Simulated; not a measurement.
# Sr: vibrational heat capacity

Sr (space group Im3̄m, No. 229); a = 4.675 Å. The phonons behind the curve were computed with PBEsol+D4 by linear response on a 4 × 4 × 4 mesh of wavevectors (a plane-wave cutoff of 420 eV and 12 × 12 × 12 k-points), at the computed lattice constants.

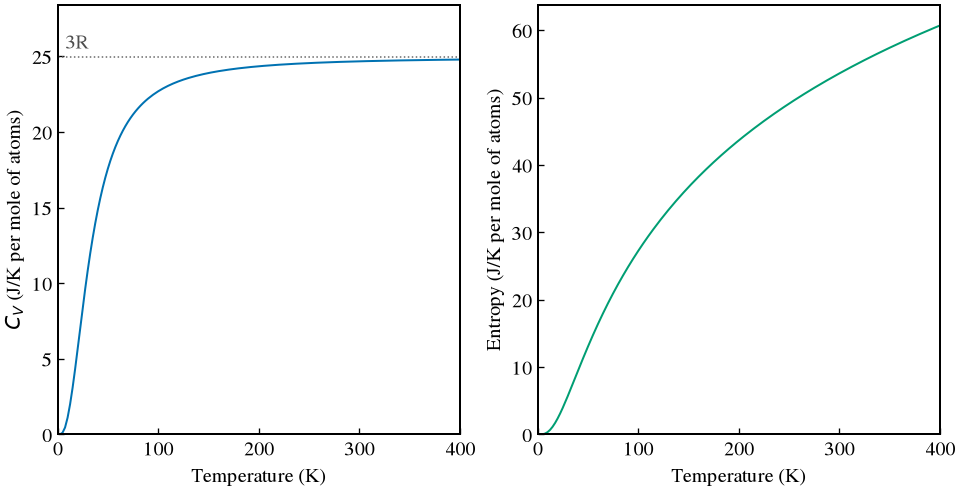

At 300 K the heat capacity is 24.7 J/K per mole of atoms, 99 % of the classical 3R = 24.9. Half of 3R is reached at 34 K and 90 % at 95 K. The highest phonon frequency is 107 cm⁻¹, which corresponds to 155 K: far below that temperature the stiffest modes are hardly excited. The vibrational entropy at 300 K is 53.6 J/K per mole of atoms. The calculation is harmonic and at constant volume, so a measured heat capacity at constant pressure lies somewhat higher at high temperature.

Sr normally takes another structure (Fm3̄m).

Cost of the run (DFPT phonons, PBEsol+D4, Sr, 1 atom, k-mesh 12×12×12, cutoff 420 eV, q-mesh 4×4×4): 58 s of wall time on 4 threads of Arm Neoverse V2, shared host.
